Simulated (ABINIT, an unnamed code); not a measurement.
The system is RbBr, space group Fm-3m.

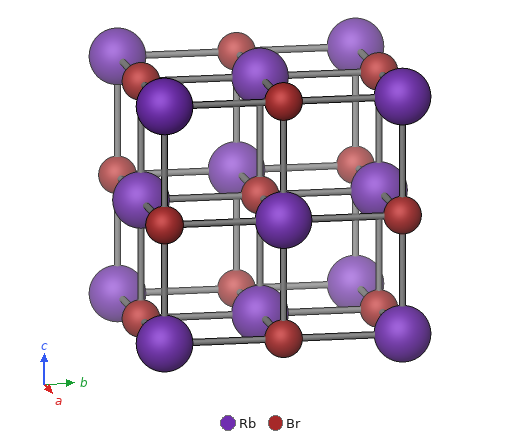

The structure (rubidium purple, bromine red). Some periodic images of atoms are drawn too.

Symmetry: Fm-3m, No. 225, cubic system. The conventional cell has a = 6.668 Å, b = 6.668 Å, c = 6.668 Å, α = 90.00°, β = 90.00°, γ = 90.00°. Nearest to Rb lie 6 Br at 3.33 Å. Br has 6 Rb at 3.33 Å nearest. Farther neighbours and most contacts between anions are not listed.

```xyz
2
Lattice="0.0000 3.3338 3.3338 3.3338 0.0000 3.3338 3.3338 3.3338 0.0000" Properties=species:S:1:pos:R:3 pbc="T T T"
Rb    0.0000    0.0000    0.0000
Br    3.3338    3.3338    3.3338
```

Computed with ABINIT 10.8.3: DFT LDA, scalar-relativistic, plane waves, PseudoDojo norm-conserving pseudopotentials. Settings: cutoff 18 Ha, 4×4×4 k-mesh, nonlocal form spherical harmonics, fixed occupations, acoustic sum rule “1”, chneut 1.

The database entry behind the starting cell differs from later determinations by our own check (about 0.5 % short), so it need not match the best structure at ambient conditions.

Question: What does the calculation give for the static dielectric tensor (ions relaxed, fixed cell)?

Cubic symmetry reduces a second-rank tensor to one number. Polar modes add to the electronic screening, so the static value lies above ε∞ (2.73 on average), here by 2.14. The static dielectric tensor (ions relaxed, fixed cell) is isotropic, 4.87.

Static dielectric tensor (ions relaxed, fixed cell):

```
4.87 0.00 0.00
0.00 4.87 0.00
0.00 0.00 4.87
```

Wall times in the study that this comes from, which may hold more runs than are used here (ABINIT, LDA, RbBr, 2 atoms, k-mesh 4×4×4, cutoff 18 Ha), on shared hosts:

| run | hardware | wall time |
| --- | --- | --- |
| single point | 2 MPI ranks of Arm Neoverse N1 | 7.7 s |
| zone-centre linear response | 2 MPI ranks of Arm Neoverse N1 | 3.6 min |
| zone-centre analysis | 1 thread of Arm Neoverse N1 | 0.53 s |

Each time is that of one step. Some steps read the files of earlier runs, which need not all be listed here.

[Host names and launcher messages were left out of these logs when they were recorded.]

[Logs are printed without paths, hosts, clocks, repeated set-up lines and the standing remarks that a program may print on its own settings, such as how far it seeks lower states.]

[Hosts, paths, dates, database ids (printed as entryN), source tags and the programs' standing remarks are cut or masked in the printed files.]
